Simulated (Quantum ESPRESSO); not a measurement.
# KCl (Fm-3m): thermal conductivity from displaced supercells, part 5 of 5

Wanted: κ(T) of KCl with its sensitivity to mesh, solver and scattering.

Experimental results on record:
- thermal conductivity 7.1 W/m/K near room temperature (given in “Combining the AFLOW GIBBS and Elastic Libraries to efficiently and robustly screen thermo-mechanical properties of solids”, 2017, arXiv:1611.05714)
- thermal conductivity 7.1 W/m/K near room temperature (given in “Predicting the lattice thermal conductivity of solids by solving the Boltzmann transport equation: AFLOW - AAPL an automated, accurate and efficient framework”, 2017, arXiv:1611.05481)

Quantum ESPRESSO 7.5; DFT PBE, scalar-relativistic, plane waves, GBRV ultrasoft pseudopotentials.

So far, mean eps_inf: step 5 (Born charges and dielectric tensor) 2.32.

### 6. Forces on a displaced cell

System of this step: KCl. The cell holds 54 atoms: 27 K and 27 Cl. Its edges and angles: a = 13.370 Å, b = 13.370 Å, c = 13.370 Å, α = 60.0°, β = 60.0°, γ = 60.0°. It derives from KCl, repeated 3×3×3.

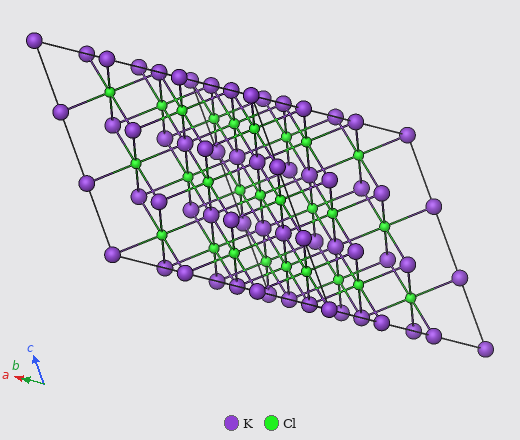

The cell of this step (potassium purple, chlorine green). Bonds to atoms that aren't drawn are left out. Some periodic images of atoms are drawn too.

disp-00001.in

```
 &control
    calculation='scf',
    prefix='x',
    outdir='./tmp',
    pseudo_dir='./pseudo',
    tprnfor=.true.,
    disk_io='none',
 /
 &system
    ibrav=0,
    nat=54,
    ntyp=2,
    ecutwfc=40.0,
    ecutrho=240.0,
    occupations='fixed',
    nbnd=218,
 /
 &electrons
    conv_thr=1.0d-11,
    mixing_beta=0.7,
    electron_maxstep=100,
 /
ATOMIC_SPECIES
 K      39.0983  K.upf
 Cl     35.4500  Cl.upf
CELL_PARAMETERS angstrom
     0.000000000    9.453959172    9.453959172
     9.453959172    0.000000000    9.453959172
     9.453959172    9.453959172    0.000000000
ATOMIC_POSITIONS crystal
 K      0.001495896   0.000000000   0.000000000
 K      0.333333333   0.000000000   0.000000000
 K      0.666666667   0.000000000   0.000000000
 K      0.000000000   0.333333333   0.000000000
 K      0.333333333   0.333333333   0.000000000
 K      0.666666667   0.333333333   0.000000000
 K      0.000000000   0.666666667   0.000000000
 K      0.333333333   0.666666667   0.000000000
 K      0.666666667   0.666666667   0.000000000
 K      0.000000000   0.000000000   0.333333333
 K      0.333333333   0.000000000   0.333333333
 K      0.666666667   0.000000000   0.333333333
 K      0.000000000   0.333333333   0.333333333
 K      0.333333333   0.333333333   0.333333333
 K      0.666666667   0.333333333   0.333333333
 K      0.000000000   0.666666667   0.333333333
 K      0.333333333   0.666666667   0.333333333
 K      0.666666667   0.666666667   0.333333333
 K      0.000000000   0.000000000   0.666666667
 K      0.333333333   0.000000000   0.666666667
 K      0.666666667   0.000000000   0.666666667
 K      0.000000000   0.333333333   0.666666667
 K      0.333333333   0.333333333   0.666666667
 K      0.666666667   0.333333333   0.666666667
 K      0.000000000   0.666666667   0.666666667
 K      0.333333333   0.666666667   0.666666667
 K      0.666666667   0.666666667   0.666666667
 Cl     0.166666667   0.166666667   0.166666667
 Cl     0.500000000   0.166666667   0.166666667
 Cl     0.833333333   0.166666667   0.166666667
 Cl     0.166666667   0.500000000   0.166666667
 Cl     0.500000000   0.500000000   0.166666667
 Cl     0.833333333   0.500000000   0.166666667
 Cl     0.166666667   0.833333333   0.166666667
 Cl     0.500000000   0.833333333   0.166666667
 Cl     0.833333333   0.833333333   0.166666667
 Cl     0.166666667   0.166666667   0.500000000
 Cl     0.500000000   0.166666667   0.500000000
 Cl     0.833333333   0.166666667   0.500000000
 Cl     0.166666667   0.500000000   0.500000000
 Cl     0.500000000   0.500000000   0.500000000
 Cl     0.833333333   0.500000000   0.500000000
 Cl     0.166666667   0.833333333   0.500000000
 Cl     0.500000000   0.833333333   0.500000000
 Cl     0.833333333   0.833333333   0.500000000
 Cl     0.166666667   0.166666667   0.833333333
 Cl     0.500000000   0.166666667   0.833333333
 Cl     0.833333333   0.166666667   0.833333333
 Cl     0.166666667   0.500000000   0.833333333
 Cl     0.500000000   0.500000000   0.833333333
 Cl     0.833333333   0.500000000   0.833333333
 Cl     0.166666667   0.833333333   0.833333333
 Cl     0.500000000   0.833333333   0.833333333
 Cl     0.833333333   0.833333333   0.833333333
K_POINTS automatic
 2 2 2 0 0 0
```

The run is started by

```bash
$ OMP_NUM_THREADS=1 mpirun -n 4 pw.x -nk 4 -in disp-00001.in > disp-00001.out
```

The program printed:

```text
[banner, memory and clock lines left out]
Program PWSCF v.7.5

     Message from routine setup:
     using ibrav=0 with symmetry is DISCOURAGED, use correct ibrav instead

     G-vector sticks info

     bravais-lattice index     =            0
     lattice parameter (alat)  =      25.2655  a.u.
     unit-cell volume          =   11404.2772 (a.u.)^3
     number of atoms/cell      =           54
     number of atomic types    =            2
     number of electrons       =       432.00
     number of Kohn-Sham states=          218
     kinetic-energy cutoff     =      40.0000  Ry
     charge density cutoff     =     240.0000  Ry
     scf convergence threshold =      1.0E-11
     mixing beta               =       0.7000
     number of iterations used =            8  plain     mixing
     Exchange-correlation=  SLA  PW   PBX  PBC
                           (   1   4   3   4   0   0   0)

     celldm(1)=  25.265482  celldm(2)=   0.000000  celldm(3)=   0.000000
     celldm(4)=   0.000000  celldm(5)=   0.000000  celldm(6)=   0.000000

     crystal axes: (cart. coord. in units of alat)
               a(1) = (   0.000000   0.707107   0.707107 )
               a(2) = (   0.707107   0.000000   0.707107 )
               a(3) = (   0.707107   0.707107   0.000000 )

     reciprocal axes: (cart. coord. in units 2 pi/alat)
               b(1) = ( -0.707107  0.707107  0.707107 )
               b(2) = (  0.707107 -0.707107  0.707107 )
               b(3) = (  0.707107  0.707107 -0.707107 )

     PseudoPot. # 1 for K  read from file:
     ./pseudo/K.upf
     Pseudo is Ultrasoft + core correction, Zval =  9.0
     Using radial grid of  841 points,  6 beta functions with:
                l(1) =   0
                l(2) =   0
                l(3) =   1
                l(4) =   1
                l(5) =   2
                l(6) =   2
     Q(r) pseudized with  6 coefficients,  rinner =    1.500   1.500   1.500
                                                       1.500   1.500

     PseudoPot. # 2 for Cl read from file:
     ./pseudo/Cl.upf
     Pseudo is Ultrasoft + core correction, Zval =  7.0
     Using radial grid of  909 points,  6 beta functions with:
                l(1) =   0
                l(2) =   0
                l(3) =   1
                l(4) =   1
                l(5) =   2
                l(6) =   2
     Q(r) pseudized with  8 coefficients,  rinner =    1.300   1.300   1.300
                                                       1.300   1.300

     atomic species   valence    mass     pseudopotential
     K                 9.00    39.09830     K ( 1.00)
     Cl                7.00    35.45000     Cl( 1.00)

      4 Sym. Ops. (no inversion) found

   Cartesian axes

     site n.     atom                  positions (alat units)
         1        K      tau(   1) = (   0.0000000   0.0010578   0.0010578  )
         2        K      tau(   2) = (   0.0000000   0.2357023   0.2357023  )
         3        K      tau(   3) = (   0.0000000   0.4714045   0.4714045  )
         4        K      tau(   4) = (   0.2357023   0.0000000   0.2357023  )
         5        K      tau(   5) = (   0.2357023   0.2357023   0.4714045  )
         6        K      tau(   6) = (   0.2357023   0.4714045   0.7071068  )
         7        K      tau(   7) = (   0.4714045   0.0000000   0.4714045  )
         8        K      tau(   8) = (   0.4714045   0.2357023   0.7071068  )
         9        K      tau(   9) = (   0.4714045   0.4714045   0.9428090  )
        10        K      tau(  10) = (   0.2357023   0.2357023   0.0000000  )
        11        K      tau(  11) = (   0.2357023   0.4714045   0.2357023  )
        12        K      tau(  12) = (   0.2357023   0.7071068   0.4714045  )
        13        K      tau(  13) = (   0.4714045   0.2357023   0.2357023  )
        14        K      tau(  14) = (   0.4714045   0.4714045   0.4714045  )
        15        K      tau(  15) = (   0.4714045   0.7071068   0.7071068  )
        16        K      tau(  16) = (   0.7071068   0.2357023   0.4714045  )
[...]
20        K      tau(  20) = (   0.4714045   0.7071068   0.2357023  )
        21        K      tau(  21) = (   0.4714045   0.9428090   0.4714045  )
        22        K      tau(  22) = (   0.7071068   0.4714045   0.2357023  )
        23        K      tau(  23) = (   0.7071068   0.7071068   0.4714045  )
        24        K      tau(  24) = (   0.7071068   0.9428090   0.7071068  )
        25        K      tau(  25) = (   0.9428090   0.4714045   0.4714045  )
        26        K      tau(  26) = (   0.9428090   0.7071068   0.7071068  )
        27        K      tau(  27) = (   0.9428090   0.9428090   0.9428090  )
        28        Cl     tau(  28) = (   0.2357023   0.2357023   0.2357023  )
        29        Cl     tau(  29) = (   0.2357023   0.4714045   0.4714045  )
        30        Cl     tau(  30) = (   0.2357023   0.7071068   0.7071068  )
        31        Cl     tau(  31) = (   0.4714045   0.2357023   0.4714045  )
        32        Cl     tau(  32) = (   0.4714045   0.4714045   0.7071068  )
        33        Cl     tau(  33) = (   0.4714045   0.7071068   0.9428090  )
        34        Cl     tau(  34) = (   0.7071068   0.2357023   0.7071068  )
        35        Cl     tau(  35) = (   0.7071068   0.4714045   0.9428090  )
        36        Cl     tau(  36) = (   0.7071068   0.7071068   1.1785113  )
        37        Cl     tau(  37) = (   0.4714045   0.4714045   0.2357023  )
        38        Cl     tau(  38) = (   0.4714045   0.7071068   0.4714045  )
        39        Cl     tau(  39) = (   0.4714045   0.9428090   0.7071068  )
        40        Cl     tau(  40) = (   0.7071068   0.4714045   0.4714045  )
        41        Cl     tau(  41) = (   0.7071068   0.7071068   0.7071068  )
        42        Cl     tau(  42) = (   0.7071068   0.9428090   0.9428090  )
        43        Cl     tau(  43) = (   0.9428090   0.4714045   0.7071068  )
[...]
47        Cl     tau(  47) = (   0.7071068   0.9428090   0.4714045  )
        48        Cl     tau(  48) = (   0.7071068   1.1785113   0.7071068  )
        49        Cl     tau(  49) = (   0.9428090   0.7071068   0.4714045  )
        50        Cl     tau(  50) = (   0.9428090   0.9428090   0.7071068  )
        51        Cl     tau(  51) = (   0.9428090   1.1785113   0.9428090  )
        52        Cl     tau(  52) = (   1.1785113   0.7071068   0.7071068  )
        53        Cl     tau(  53) = (   1.1785113   0.9428090   0.9428090  )
        54        Cl     tau(  54) = (   1.1785113   1.1785113   1.1785113  )

     number of k points=     5
                       cart. coord. in units 2pi/alat
[...]
total energy              =   -2445.35767483 Ry
     estimated scf accuracy    <       0.00125463 Ry

     iteration #  7     ecut=    40.00 Ry     beta= 0.70
     Davidson diagonalization with overlap
     ethr =  2.90E-07,  avg # of iterations =  5.8

     negative rho (up, down):  3.922E-01 0.000E+00

     total energy              =   -2445.35845574 Ry
     estimated scf accuracy    <       0.00014092 Ry

     iteration #  8     ecut=    40.00 Ry     beta= 0.70
     Davidson diagonalization with overlap
     ethr =  3.26E-08,  avg # of iterations =  8.8

     negative rho (up, down):  3.919E-01 0.000E+00

     total energy              =   -2445.35856278 Ry
     estimated scf accuracy    <       0.00002902 Ry

     iteration #  9     ecut=    40.00 Ry     beta= 0.70
     Davidson diagonalization with overlap
     ethr =  6.72E-09,  avg # of iterations =  6.2

     negative rho (up, down):  3.913E-01 0.000E+00

     total energy              =   -2445.35857179 Ry
     estimated scf accuracy    <       0.00000288 Ry

     iteration # 10     ecut=    40.00 Ry     beta= 0.70
     Davidson diagonalization with overlap
     ethr =  6.67E-10,  avg # of iterations =  9.2

     negative rho (up, down):  3.913E-01 0.000E+00

     total energy              =   -2445.35857506 Ry
     estimated scf accuracy    <       0.00000004 Ry

     iteration # 11     ecut=    40.00 Ry     beta= 0.70
     Davidson diagonalization with overlap
     ethr =  8.12E-12,  avg # of iterations = 16.2

     negative rho (up, down):  3.913E-01 0.000E+00

     total energy              =   -2445.35857530 Ry
     estimated scf accuracy    <          7.1E-09 Ry

     iteration # 12     ecut=    40.00 Ry     beta= 0.70
     Davidson diagonalization with overlap
     ethr =  1.65E-12,  avg # of iterations =  6.0

     negative rho (up, down):  3.913E-01 0.000E+00

     total energy              =   -2445.35857529 Ry
     estimated scf accuracy    <       0.00000002 Ry

     iteration # 13     ecut=    40.00 Ry     beta= 0.70
     Davidson diagonalization with overlap
     ethr =  1.65E-12,  avg # of iterations =  2.0

     negative rho (up, down):  3.913E-01 0.000E+00

     total energy              =   -2445.35857529 Ry
     estimated scf accuracy    <          5.0E-09 Ry

     iteration # 14     ecut=    40.00 Ry     beta= 0.70
     Davidson diagonalization with overlap
     ethr =  1.16E-12,  avg # of iterations =  4.0

     negative rho (up, down):  3.913E-01 0.000E+00

     total energy              =   -2445.35857529 Ry
     estimated scf accuracy    <          1.2E-10 Ry

     iteration # 15     ecut=    40.00 Ry     beta= 0.70
     Davidson diagonalization with overlap
     ethr =  1.00E-13,  avg # of iterations =  6.2

     negative rho (up, down):  3.913E-01 0.000E+00

     total energy              =   -2445.35857529 Ry
     estimated scf accuracy    <          8.2E-11 Ry

     iteration # 16     ecut=    40.00 Ry     beta= 0.70
     Davidson diagonalization with overlap
     ethr =  1.00E-13,  avg # of iterations =  1.0

     negative rho (up, down):  3.913E-01 0.000E+00

     End of self-consistent calculation

          k = 0.0000 0.0000 0.0000 ( 48767 PWs)   bands (ev):

   -26.3470 -26.3413 -26.3404 -26.3397 -26.3394 -26.3393 -26.3386 -26.3382
   -26.3378 -26.3374 -26.3372 -26.3362 -26.3359 -26.3359 -26.3358 -26.3349
   -26.3348 -26.3347 -26.3340 -26.3338 -26.3332 -26.3330 -26.3328 -26.3325
   -26.3319 -26.3317 -26.3300 -11.3907 -11.3875 -11.3872 -11.3866 -11.3866
   -11.3866 -11.3858 -11.3831 -11.2998 -11.2973 -11.2941 -11.2936 -11.2935
   -11.2933 -11.2933 -11.2931 -11.2929 -11.2924 -11.2897 -11.2871 -11.2497
   -11.2496 -11.2480 -11.2479 -11.2466 -11.2455 -11.2433  -9.8987  -9.8984
    -9.8981  -9.8979  -9.8979  -9.8975  -9.8974  -9.8970  -9.8969  -9.8969
    -9.8966  -9.8962  -9.8408  -9.8407  -9.8406  -9.8405  -9.8402  -9.8400
    -9.8400  -9.8400  -9.8396  -9.8396  -9.8394  -9.8394  -9.8279  -9.8277
    -9.8273  -9.8271  -9.8271  -9.8269  -9.8268  -9.8266  -9.8265  -9.8264
    -9.8259  -9.8257  -9.8079  -9.8077  -9.8076  -9.8075  -9.8068  -9.8067
    -9.8065  -9.8064  -9.8064  -9.8064  -9.8063  -9.8062  -9.8055  -9.8054
    -9.8053  -9.8052  -9.7991  -9.7989  -9.7988  -9.7902  -9.7900  -9.7894
    -9.7893  -9.7888  -9.7886  -9.6928  -9.6927  -9.6924  -9.6924  -9.6922
    -9.6920  -9.6920  -9.6919  -9.6917  -9.6917  -9.6913  -9.6913  -9.6180
[...]
6.0404   7.8979

          k =-0.3536-0.3536 0.3536 ( 48774 PWs)   bands (ev):

[...]
6.6723   6.6723

          k =-0.7071 0.0000 0.0000 ( 48688 PWs)   bands (ev):

[...]
6.8076   6.8076

          k =-0.3536-0.3536-0.3536 ( 48774 PWs)   bands (ev):

[...]
6.6713   6.6733

          k = 0.0000-0.7071 0.0000 ( 48688 PWs)   bands (ev):

[...]
0.2537   0.2537   0.2546   0.2547   0.2998   0.3005   0.3006   0.3012
     0.4483   0.4490   0.4492   0.4499   0.4611   0.4629   0.4949   0.4960
     0.4967   0.4971   0.4971   0.4972   0.4982   0.4988   0.5113   0.5125
     0.5127   0.5137   0.5534   0.5544   0.5558   0.5558   0.5561   0.5564
     0.5581   0.5589   0.5665   0.5669   0.5686   0.5688   0.5689   0.5693
     0.5694   0.5702   0.5702   0.5706   0.5714   0.5715   0.5718   0.5735
     0.5740   0.5745   0.6461   0.6462   0.6592   0.6593   0.6605   0.6607
     0.7096   0.7106   0.7111   0.7124   0.7980   0.7980   0.7997   0.7997
     6.8070   6.8083

     highest occupied, lowest unoccupied level (ev):     0.8681    6.0404

!    total energy              =   -2445.35857529 Ry
     estimated scf accuracy    <          6.9E-12 Ry

     The total energy is the sum of the following terms:
     one-electron contribution =    -821.92409806 Ry
     hartree contribution      =     541.19944615 Ry
     xc contribution           =    -502.19252043 Ry
     ewald contribution        =   -1662.44140296 Ry

     convergence has been achieved in  16 iterations

     negative rho (up, down):  3.913E-01 0.000E+00

     Forces acting on atoms (cartesian axes, Ry/au):

     atom    1 type  1   force =    -0.00000000   -0.00106033   -0.00106033
     atom    2 type  1   force =    -0.00000000    0.00013397    0.00013397
     atom    3 type  1   force =     0.00000000    0.00012991    0.00012991
     atom    4 type  1   force =     0.00010202   -0.00002878    0.00003168
     atom    5 type  1   force =     0.00000044    0.00001996    0.00001934
     atom    6 type  1   force =    -0.00009923    0.00003022   -0.00002800
     atom    7 type  1   force =     0.00009923   -0.00002800    0.00003022
     atom    8 type  1   force =    -0.00010202    0.00003168   -0.00002878
     atom    9 type  1   force =    -0.00000044    0.00001934    0.00001996
     atom   10 type  1   force =     0.00010202    0.00003168   -0.00002878
     atom   11 type  1   force =     0.00000044    0.00001934    0.00001996
     atom   12 type  1   force =    -0.00009923   -0.00002800    0.00003022
     atom   13 type  1   force =     0.00002234   -0.00000307   -0.00000307
     atom   14 type  1   force =    -0.00002366   -0.00000375   -0.00000375
     atom   15 type  1   force =    -0.00000055    0.00000771    0.00000771
     atom   16 type  1   force =     0.00000000   -0.00006911   -0.00006954
[...]
atom   47 type  2   force =     0.00000000   -0.00004242   -0.00004679
     atom   48 type  2   force =     0.00000000    0.00030058    0.00007481
     atom   49 type  2   force =    -0.00002490    0.00000091   -0.00001979
     atom   50 type  2   force =     0.00002886   -0.00001567    0.00000083
     atom   51 type  2   force =    -0.00000116    0.00001852    0.00001617
     atom   52 type  2   force =     0.00000598    0.00007395    0.00007395
     atom   53 type  2   force =     0.00004686   -0.00002932   -0.00002932
     atom   54 type  2   force =    -0.00004377   -0.00002670   -0.00002670

     Total force =     0.001706     Total SCF correction =     0.000002
     Message from routine punch:
     Nothing written, as per user request (disk_io='none')
```

The job ended after 67 min (4 MPI ranks of Arm Neoverse V1, shared host; 4.5 h of CPU time).

At this level the gap is 5.17 eV on the k-mesh of the self-consistent run, which can miss the band edges.

### 7. Summary of results

| Quantity | Value |
| --- | --- |
| κ at 300 K | not obtained |

The third-order batch did not finish on sound settings.

[Logs are printed without paths, hosts, clocks, repeated set-up lines and the standing remarks that a program may print on its own settings, such as how far it seeks lower states.]

[Hosts, paths, dates, database ids (printed as entryN), source tags and the programs' standing remarks are cut or masked in the printed files.]

[A step with changed settings may run another functional than the one named; its input shows which.]

[Of the runs on displaced cells, only some may be shown.]
